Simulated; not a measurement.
**C2H3IS: a spread of methods and bases**

Aim: run C2H3IS under a spread of inputs, and see what each costs and gives.

The runs use an electronic-structure code, Gaussian basis; the settings change from run to run.

## 1. The molecule

The geometry comes from an earlier relaxation with PBE0-D4 in a triple-zeta def2 set; it is a stationary point, not always the lowest conformer. I takes a core potential in def2 sets; no spin-orbit term is included.

SMILES `C=C(S)I`, 7 atoms, charge 0, spin multiplicity 1.

Atoms are counted from 1 here; the program's logs count them from 0.

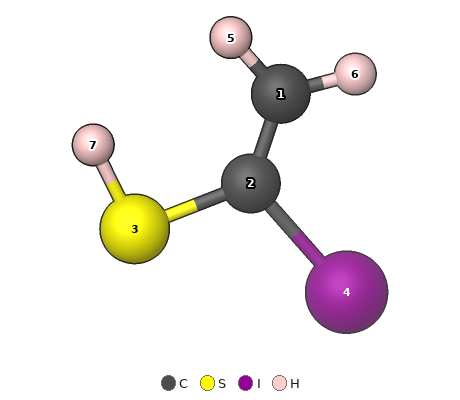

The structure; carbon dark grey, sulfur yellow, iodine purple, hydrogen pink; atoms are numbered from 1 in the order of the file.

Coordinates:

```xyz
7
charge 0, multiplicity 1
C    -0.0876    0.9229   -0.2217
C    -0.3050   -0.3759   -0.0690
S     0.7664   -1.5781    0.6040
I    -2.1149   -1.2394   -0.6631
H     0.8531    1.3658    0.0882
H    -0.8343    1.5736   -0.6556
H     1.7836   -0.7370    0.8714
```

## 2. wPBEh/def2-SVP

Set apart from the defaults: charge -1, multiplicity 2, high accuracy, the search for lower states set to off.

The input, in.yaml:

```yaml
crystal:
  periodic: [false, false, false]
  atoms:
    - {symbol: C, position_ang: [-0.087627, 0.922883, -0.221712]}
    - {symbol: C, position_ang: [-0.304995, -0.375913, -0.068966]}
    - {symbol: S, position_ang: [0.766415, -1.578099, 0.604011]}
    - {symbol: I, position_ang: [-2.114924, -1.239420, -0.663096]}
    - {symbol: H, position_ang: [0.853133, 1.365820, 0.088216]}
    - {symbol: H, position_ang: [-0.834288, 1.573578, -0.655608]}
    - {symbol: H, position_ang: [1.783586, -0.736951, 0.871355]}
basis:
  gaussian: {orbitals: def2-SVP}
total_charge: -1
magnetization: {spin_polarized: true, initial_magnetization: 1}
hamiltonian: {xc: {name: wPBEh}}
accuracy: high
scf: {lower_state_search: off}
```

On the command line:

```sh
dft run in.yaml --threads 2 --pin off --events-out ev --progress --plain --max-ram 4352MiB
```

The log of the run:

```text
Functional definition: wPBEh
  name "wPBEh"
  cite "Heyd, Scuseria & Ernzerhof, J. Chem. Phys. 118, 8207 (2003) doi:10.1063/1.1564060"
  cite "Krukau, Vydrov, Izmaylov & Scuseria, J. Chem. Phys. 125, 224106 (2006) doi:10.1063/1.2404663"
  cite "Heyd & Scuseria, J. Chem. Phys. 120, 7274 (2004) doi:10.1063/1.1668634"
  cite "Ernzerhof & Perdew, J. Chem. Phys. 109, 3313 (1998) doi:10.1063/1.476928"
  cite "Perdew, Burke & Ernzerhof, Phys. Rev. Lett. 77, 3865 (1996) doi:10.1103/PhysRevLett.77.3865"
  parent pbe
  parameter a = 0.25
  parameter omega = 0.11/bohr
  exchange = wpbe_x - a*pbe_x_sr(omega) + a*exact_x_sr(omega)
  correlation = pbe_c
these checks for a lower state are left out or cut short: stability, starts, cluster_reference, orbital_swaps, neighbouring_geometries, increment
2040 factors; integrals over basis functions are off by at most 4.1e-9 eV
95 factors; integrals over basis functions are off by at most 2.1e-9 eV
mean field evaluation 1: about -21041.1040 eV, gradient 3.0e1 eV
mean field evaluation 2: about -21028.8756 eV, gradient 5.2e1 eV
mean field evaluation 4: about -21046.3717 eV, gradient 6.0e0 eV
mean field evaluation 8: about -21046.7823 eV, gradient 8.7e-1 eV
mean field evaluation 16: about -21046.7875 eV, gradient 2.4e-3 eV
mean field evaluation 32: about -21046.7875 eV, gradient 5.9e-6 eV
mean field -21046.78747728 eV, -773.4551737651 hartree, gradient 9.4e-8 eV, S^2 0.756257; 0 other end points of the search recorded, 0 dependent functions left out
reference -21046.78748012 eV, -773.4551738696 hartree; 29, 28 occupied and 58, 59 virtual orbitals, 2040 factors
Total energy: -21046.78748012 eV, -773.4551738696 hartree
Checks for a lower state left out: stability, starts, cluster_reference, orbital_swaps, neighbouring_geometries, increment
```

Run time: 9 s. Hardware: 2 threads of Arm Neoverse V2, shared host; peak memory 0.33 GiB.

⟨S²⟩ 0.756.

## 3. MP2/def2-TZVPP

Options: atoms shaken by 0.03 Å, correlated electrons set to all.

The input, in.yaml:

```yaml
crystal:
  periodic: [false, false, false]
  atoms:
    - {symbol: C, position_ang: [-0.097877, 0.959127, -0.203659]}
    - {symbol: C, position_ang: [-0.321134, -0.405503, -0.116416]}
    - {symbol: S, position_ang: [0.787909, -1.576919, 0.549656]}
    - {symbol: I, position_ang: [-2.136487, -1.226497, -0.677139]}
    - {symbol: H, position_ang: [0.813202, 1.371557, 0.103745]}
    - {symbol: H, position_ang: [-0.843365, 1.581984, -0.688135]}
    - {symbol: H, position_ang: [1.823517, -0.724540, 0.850716]}
basis:
  gaussian: {orbitals: def2-TZVPP}
hamiltonian: {xc: {name: HF}}
correlation: {method: mp2, electrons: all}
```

The command is unchanged.

The log of the run:

```text
Functional definition: HF
  name "HF"
  cite "Fock, Z. Phys. 61, 126 (1930) doi:10.1007/BF01340294"
  parent pbe
  exchange = exact_x
  correlation = 0
1339 factors; integrals over basis functions are off by at most 8.3e-4 eV
mean field evaluation 1: about -20995.2842 eV, gradient 2.9e1 eV
mean field evaluation 2: about -20995.4800 eV, gradient 2.9e1 eV
mean field evaluation 4: about -20998.1116 eV, gradient 4.1e0 eV
mean field evaluation 8: about -20998.2041 eV, gradient 6.3e-1 eV
mean field evaluation 16: about -20998.2068 eV, gradient 4.4e-6 eV
mean field -20998.20683303 eV, -771.6698680182 hartree, gradient 4.4e-6 eV, S^2 0.000000; 0 other end points of the search recorded, 0 dependent functions left out; unrestricted orbitals would lower it
reference -20998.20683303 eV, -771.6698680182 hartree; 28, 28 occupied and 168, 168 virtual orbitals, 1339 factors
second order -35.13876852 eV of doubles, -0.00000000 eV of singles
Total energy: -21033.34560156 eV, -772.9611939435 hartree
```

It took 4.3 s on 2 threads of Arm Neoverse V2, shared host; peak memory 0.44 GiB.

## 4. revPBE/def2-TZVPD

This run has charge -1, multiplicity 2, atoms shaken by 0.03 Å, high accuracy.

The input, in.yaml:

```yaml
crystal:
  periodic: [false, false, false]
  atoms:
    - {symbol: C, position_ang: [-0.117449, 0.933602, -0.217155]}
    - {symbol: C, position_ang: [-0.285618, -0.390242, -0.087086]}
    - {symbol: S, position_ang: [0.796820, -1.581899, 0.582140]}
    - {symbol: I, position_ang: [-2.071745, -1.208331, -0.682280]}
    - {symbol: H, position_ang: [0.794515, 1.409289, 0.066949]}
    - {symbol: H, position_ang: [-0.813084, 1.583856, -0.685422]}
    - {symbol: H, position_ang: [1.792354, -0.740866, 0.846786]}
basis:
  gaussian: {orbitals: def2-TZVPD}
total_charge: -1
magnetization: {spin_polarized: true, initial_magnetization: 1}
hamiltonian: {xc: {name: revPBE}}
accuracy: high
output: {forces: true}
```

The command is unchanged.

The log of the run, shortened:

```text
Functional definition: revPBE
  name "revPBE"
  cite "Zhang & Yang, Phys. Rev. Lett. 80, 890 (1998) doi:10.1103/PhysRevLett.80.890"
  cite "Perdew, Burke & Ernzerhof, Phys. Rev. Lett. 77, 3865 (1996) doi:10.1103/PhysRevLett.77.3865"
[...]
3467 factors; integrals over basis functions are off by at most 3.5e-9 eV
[...]
mean field -21057.92429191 eV, -773.8644441538 hartree, gradient 7.7e-8 eV, S^2 0.751255; 10 other end points of the search recorded, 0 dependent functions left out
[...]
reference -21057.92429687 eV, -773.8644443361 hartree; 29, 28 occupied and 177, 178 virtual orbitals, 3467 factors
Total energy: -21057.92429687 eV, -773.8644443361 hartree
Atom 0 at    -0.117449     0.933602    -0.217155 Å, force     0.759355    -0.418636     0.221330 eV/Å
Atom 1 at    -0.285618    -0.390242    -0.087086 Å, force     1.488921     1.107992     0.452068 eV/Å
Atom 2 at     0.796820    -1.581899     0.582140 Å, force    -0.069096    -0.417788     0.055478 eV/Å
Atom 3 at    -2.071745    -1.208331    -0.682280 Å, force    -3.139107    -1.497363    -1.042598 eV/Å
Atom 4 at     0.794515     1.409289     0.066949 Å, force     1.016843     0.423090     0.423517 eV/Å
Atom 5 at    -0.813084     1.583856    -0.685422 Å, force    -0.985385     0.407653    -0.440568 eV/Å
Atom 6 at     1.792354    -0.740866     0.846786 Å, force     0.928470     0.395051     0.330773 eV/Å
Dipole moment:     0.004859     0.787340    -0.172390 e Å
```

Wall time 43 s (2 threads of Arm Neoverse V2, shared host); peak memory 1.3 GiB.

Largest force 3.631 eV/Å, ⟨S²⟩ 0.751.

## 5. r2SCAN/def2-TZVPD

Options: charge +1, multiplicity 2, a point charge of 0.50 e beside it, D4 dispersion.

The input, in.yaml:

```yaml
crystal:
  periodic: [false, false, false]
  atoms:
    - {symbol: C, position_ang: [-0.087627, 0.922883, -0.221712]}
    - {symbol: C, position_ang: [-0.304995, -0.375913, -0.068966]}
    - {symbol: S, position_ang: [0.766415, -1.578099, 0.604011]}
    - {symbol: I, position_ang: [-2.114924, -1.239420, -0.663096]}
    - {symbol: H, position_ang: [0.853133, 1.365820, 0.088216]}
    - {symbol: H, position_ang: [-0.834288, 1.573578, -0.655608]}
    - {symbol: H, position_ang: [1.783586, -0.736951, 0.871355]}
basis:
  gaussian: {orbitals: def2-TZVPD, point_charges: [{charge: 0.50, position_ang: [5.113, -0.365, -0.999]}]}
total_charge: 1
magnetization: {spin_polarized: true, initial_magnetization: 1}
hamiltonian: {xc: {name: r2SCAN}, dispersion: d4}
output: {forces: true}
```

The command is unchanged.

The log of the run, shortened:

```text
Functional definition: r2SCAN
  name "r2SCAN"
  cite "Furness, Kaplan, Ning, Perdew & Sun, J. Phys. Chem. Lett. 11, 8208 (2020) doi:10.1021/acs.jpclett.0c02405"
  cite "Furness, Kaplan, Ning, Perdew & Sun, J. Phys. Chem. Lett. 11, 9248 (2020) doi:10.1021/acs.jpclett.0c03077"
  parent r2scan
[...]
1208 factors; their error is unknown
[...]
mean field -21050.87606086 eV, -773.6054264402 hartree, gradient 4.4e-5 eV, S^2 0.764043; 2 other end points of the search recorded, 0 dependent functions left out
[...]
reference -21050.87607502 eV, -773.6054269607 hartree; 28, 27 occupied and 178, 179 virtual orbitals, 1208 factors
Total energy: -21050.91719057 eV, -773.6069379292 hartree
Atom 0 at    -0.087627     0.922883    -0.221712 Å, force     0.536260     2.320448    -0.205650 eV/Å
Atom 1 at    -0.304995    -0.375913    -0.068966 Å, force    -0.645059    -3.715995     0.418406 eV/Å
Atom 2 at     0.766415    -1.578099     0.604011 Å, force    -0.413451     0.713411    -0.282578 eV/Å
Atom 3 at    -2.114924    -1.239420    -0.663096 Å, force     0.213960     0.365549     0.038454 eV/Å
Atom 4 at     0.853133     1.365820     0.088216 Å, force     0.024762     0.114209     0.021536 eV/Å
Atom 5 at    -0.834288     1.573578    -0.655608 Å, force    -0.057791     0.099052    -0.033153 eV/Å
Atom 6 at     1.783586    -0.736951     0.871355 Å, force     0.119231     0.104572     0.120813 eV/Å
Dipole moment:     0.691856     0.567135     0.244401 e Å
```

Wall time 22 s (2 threads of Arm Neoverse V2, shared host); peak memory 0.4 GiB.

Largest force 3.795 eV/Å, ⟨S²⟩ 0.764.

## 6. r2SCANh/def2-TZVPD

This run has D3(BJ) with three-body dispersion.

Edit in.yaml of step 5 so:

```diff
@@ -11,6 +11,4 @@
 basis:
-  gaussian: {orbitals: def2-TZVPD, point_charges: [{charge: 0.50, position_ang: [5.113, -0.365, -0.999]}]}
-total_charge: 1
-magnetization: {spin_polarized: true, initial_magnetization: 1}
-hamiltonian: {xc: {name: r2SCAN}, dispersion: d4}
+  gaussian: {orbitals: def2-TZVPD}
+hamiltonian: {xc: {name: r2SCANh}, dispersion: d3bjatm}
 output: {forces: true}
```

Launched as before.

The log of the run, shortened:

```text
Functional definition: r2SCANh
  name "r2SCANh"
  cite "Bursch, Neugebauer, Ehlert & Grimme, J. Chem. Phys. 156, 134105 (2022) doi:10.1063/5.0086040"
  cite "Furness, Kaplan, Ning, Perdew & Sun, J. Phys. Chem. Lett. 11, 8208 (2020) doi:10.1021/acs.jpclett.0c02405"
  cite "Furness, Kaplan, Ning, Perdew & Sun, J. Phys. Chem. Lett. 11, 9248 (2020) doi:10.1021/acs.jpclett.0c03077"
  parent r2scan
[...]
1211 factors; their error is unknown
[...]
mean field -21060.29728961 eV, -773.9516502110 hartree, gradient 1.0e-5 eV, S^2 0.000000; 0 other end points of the search recorded, 0 dependent functions left out
[...]
reference -21060.29730447 eV, -773.9516507570 hartree; 28, 28 occupied and 178, 178 virtual orbitals, 1211 factors
Total energy: -21060.35689024 eV, -773.9538404937 hartree
Atom 0 at    -0.087627     0.922883    -0.221712 Å, force     0.005362     0.133273    -0.022664 eV/Å
Atom 1 at    -0.304995    -0.375913    -0.068966 Å, force     0.075180     0.036925     0.024458 eV/Å
Atom 2 at     0.766415    -1.578099     0.604011 Å, force     0.052112    -0.013266     0.024314 eV/Å
Atom 3 at    -2.114924    -1.239420    -0.663096 Å, force    -0.104074    -0.053131    -0.033538 eV/Å
Atom 4 at     0.853133     1.365820     0.088216 Å, force    -0.044763    -0.040744    -0.011096 eV/Å
Atom 5 at    -0.834288     1.573578    -0.655608 Å, force     0.041756    -0.043861     0.025656 eV/Å
Atom 6 at     1.783586    -0.736951     0.871355 Å, force    -0.025573    -0.019196    -0.007129 eV/Å
Dipole moment:     0.214916     0.250886     0.042758 e Å
```

Run time: 10 s. Hardware: 2 threads of Arm Neoverse V2, shared host; peak memory 0.56 GiB.

Largest force 0.135 eV/Å, dipole 1.60 D.

## 7. B97M-V/def2-TZVPD

This run has multiplicity 3, restricted open-shell orbitals, a grid of angular degree 23.

Edit in.yaml of step 6 so:

```diff
@@ -11,4 +11,5 @@
 basis:
-  gaussian: {orbitals: def2-TZVPD}
-hamiltonian: {xc: {name: r2SCANh}, dispersion: d3bjatm}
+  gaussian: {orbitals: def2-TZVPD, final_grid: {core_spheres: 8, valence_spheres: 7, degree: 23}}
+magnetization: {spin_polarized: false, initial_magnetization: 2}
+hamiltonian: {xc: {name: B97M-V}}
 output: {forces: true}
```

Same command.

The log of the run, shortened:

```text
Functional definition: B97M-V
  name "B97M-V"
  cite "Mardirossian & Head-Gordon, J. Chem. Phys. 142, 074111 (2015) doi:10.1063/1.4907719"
  cite "Becke, J. Chem. Phys. 107, 8554 (1997) doi:10.1063/1.475007"
  cite "Vydrov & Van Voorhis, J. Chem. Phys. 133, 244103 (2010) doi:10.1063/1.3521275"
  # Of w^i u^j: cxij and so on, Table III.
[...]
  gx(w, u) = cx00 + cx01*u + cx02*u^2 + (cx10 + cx11*u)*w
  gss(w, u) = css00 + css02*u^2 + css10*w + (css32*w^3 + css42*w^4)*u^2
  gos(w, u) = cos00 + cos01*u + cos03*u^3 + cos10*w + cos32*w^3*u^2
[...]
      + integral(e_c_pw_mod_opposite_spin*gos(b97_w_opposite, b97_u_opposite)) + vv10(b, c)
1208 factors; their error is unknown
[...]
mean field -21052.70697701 eV, -773.6727113677 hartree, gradient 6.5e-6 eV, S^2 2.000000; 10 other end points of the search recorded, 0 dependent functions left out
[...]
reference -21052.70709375 eV, -773.6727156580 hartree; 29, 27 occupied and 177, 179 virtual orbitals, 1208 factors
Total energy: -21052.70709375 eV, -773.6727156580 hartree
Atom 0 at    -0.087627     0.922883    -0.221712 Å, force     0.974711     1.415511     0.141917 eV/Å
Atom 1 at    -0.304995    -0.375913    -0.068966 Å, force     2.665055    -1.142086     1.327079 eV/Å
Atom 2 at     0.766415    -1.578099     0.604011 Å, force     0.141492     1.118613    -0.150486 eV/Å
Atom 3 at    -2.114924    -1.239420    -0.663096 Å, force    -3.878659    -1.443856    -1.349389 eV/Å
Atom 4 at     0.853133     1.365820     0.088216 Å, force    -0.049226     0.320052    -0.080520 eV/Å
Atom 5 at    -0.834288     1.573578    -0.655608 Å, force    -0.074392    -0.078174    -0.016491 eV/Å
Atom 6 at     1.783586    -0.736951     0.871355 Å, force     0.221019    -0.190060     0.127889 eV/Å
Dipole moment:     0.569563     0.483574     0.147261 e Å
```

It took 85 s on 2 threads of Arm Neoverse V2, shared host; peak memory 0.7 GiB.

Largest force 4.353 eV/Å, dipole 3.66 D.

## 8. B3LYP/def2-mTZVPP

Edit in.yaml of step 7 so:

```diff
@@ -11,5 +11,3 @@
 basis:
-  gaussian: {orbitals: def2-TZVPD, final_grid: {core_spheres: 8, valence_spheres: 7, degree: 23}}
-magnetization: {spin_polarized: false, initial_magnetization: 2}
-hamiltonian: {xc: {name: B97M-V}}
-output: {forces: true}
+  gaussian: {orbitals: def2-mTZVPP}
+hamiltonian: {xc: {name: B3LYP}}
```

Same command.

The log of the run, shortened:

```text
Functional definition: B3LYP
  name "B3LYP"
  cite "Stephens, Devlin, Chabalowski & Frisch, J. Phys. Chem. 98, 11623 (1994) doi:10.1021/j100096a001"
  cite "Becke, Phys. Rev. A 38, 3098 (1988) doi:10.1103/PhysRevA.38.3098"
  cite "Lee, Yang & Parr, Phys. Rev. B 37, 785 (1988) doi:10.1103/PhysRevB.37.785"
  cite "Vosko, Wilk & Nusair, Can. J. Phys. 58, 1200 (1980) doi:10.1139/p80-159"
[...]
1156 factors; their error is unknown
[...]
mean field -21059.80559976 eV, -773.9335809421 hartree, gradient 3.9e-5 eV, S^2 0.000000; 0 other end points of the search recorded, 0 dependent functions left out
reference -21059.80582935 eV, -773.9335893793 hartree; 28, 28 occupied and 88, 88 virtual orbitals, 1156 factors
Total energy: -21059.80582935 eV, -773.9335893793 hartree
```

Wall time 1.7 s (2 threads of Arm Neoverse V2, shared host).

## 9. r2SCAN0/x2c-TZVPPall

Options: the search for lower states set to full.

Edit in.yaml of step 8 so:

```diff
@@ -11,3 +11,5 @@
 basis:
-  gaussian: {orbitals: def2-mTZVPP}
-hamiltonian: {xc: {name: B3LYP}}
+  gaussian: {orbitals: x2c-TZVPPall}
+hamiltonian: {xc: {name: r2SCAN0}}
+scf: {lower_state_search: full}
+output: {forces: true}
```

The command is unchanged.

The log of the run, shortened:

```text
Functional definition: r2SCAN0
  name "r2SCAN0"
  cite "Bursch, Neugebauer, Ehlert & Grimme, J. Chem. Phys. 156, 134105 (2022) doi:10.1063/5.0086040"
  cite "Furness, Kaplan, Ning, Perdew & Sun, J. Phys. Chem. Lett. 11, 8208 (2020) doi:10.1021/acs.jpclett.0c02405"
  cite "Furness, Kaplan, Ning, Perdew & Sun, J. Phys. Chem. Lett. 11, 9248 (2020) doi:10.1021/acs.jpclett.0c03077"
  parent r2scan
[...]
1451 factors; their error is unknown
[...]
mean field -206616.94383116 eV, -7593.0326358006 hartree, gradient 4.1e-5 eV, S^2 0.000000; 0 other end points of the search recorded, 0 dependent functions left out
[...]
reference -206616.94383848 eV, -7593.0326360696 hartree; 42, 42 occupied and 164, 164 virtual orbitals, 1451 factors
Total energy: -206616.94383848 eV, -7593.0326360696 hartree
Relativity: scalar
Atom 0 at    -0.087627     0.922883    -0.221712 Å, force    -0.013383    -0.060801     0.005904 eV/Å
Atom 1 at    -0.304995    -0.375913    -0.068966 Å, force     0.080335     0.231864    -0.009945 eV/Å
Atom 2 at     0.766415    -1.578099     0.604011 Å, force     0.100619     0.159451     0.012207 eV/Å
Atom 3 at    -2.114924    -1.239420    -0.663096 Å, force    -0.000795     0.004820    -0.001262 eV/Å
Atom 4 at     0.853133     1.365820     0.088216 Å, force    -0.157045    -0.100298    -0.046833 eV/Å
Atom 5 at    -0.834288     1.573578    -0.655608 Å, force     0.124819    -0.129447     0.076397 eV/Å
Atom 6 at     1.783586    -0.736951     0.871355 Å, force    -0.134549    -0.105589    -0.036470 eV/Å
Dipole moment:     0.221896     0.251707     0.045520 e Å
```

Wall time 11 s (2 threads of Arm Neoverse V2, shared host); peak memory 0.67 GiB.

Largest force 0.246 eV/Å, dipole 1.63 D.

## 10. All runs side by side

```tsv
level	charge	multiplicity	geometry	functions	energy (eV)	time
wPBEh/def2-SVP	-1	2	relaxed	87	-21046.787	9 s
MP2/def2-TZVPP	0	1	shaken	196	-21033.346	4.3 s
revPBE/def2-TZVPD	-1	2	shaken	206	-21057.924	43 s
r2SCAN/def2-TZVPD	1	2	relaxed, point charge	206	-21050.917	22 s
r2SCANh/def2-TZVPD	0	1	relaxed	206	-21060.357	10 s
B97M-V/def2-TZVPD	0	3	relaxed	206	-21052.707	85 s
B3LYP/def2-mTZVPP	0	1	relaxed	116	-21059.806	1.7 s
r2SCAN0/x2c-TZVPPall	0	1	relaxed	206	-206616.944	11 s
```

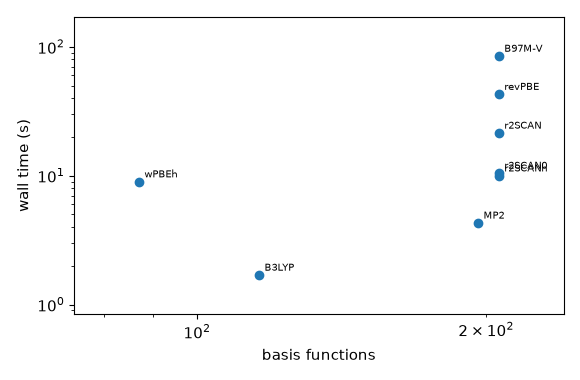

Wall time against the number of basis functions (shared host).

## 11. What came out

```
                                         quantity                     value
                                             runs                         8
                                         quickest  B3LYP/def2-mTZVPP, 1.7 s
                                          slowest   B97M-V/def2-TZVPD, 85 s
spread of total energies, same state and geometry               185557.1 eV
                  dipole, same state and geometry            1.60 to 1.63 D
```

**Reading.** Run time spans a factor of 50, from B3LYP/def2-mTZVPP to B97M-V/def2-TZVPD. The jobs differ in tasks and options as well as level. Total energies at one charge and spin differ by 185557 eV between levels, so only differences within one level mean anything. Some of these runs are scalar-relativistic and others not, which shifts the totals of all-electron atoms past neon by eV; core potentials, where a basis has them, take the core out of the total altogether. At the PBE0-D4/def2-TZVP geometry and in the same state, runs without warnings or point charges leave forces up to 0.25 eV/Å (r2SCAN0/x2c-TZVPPall).
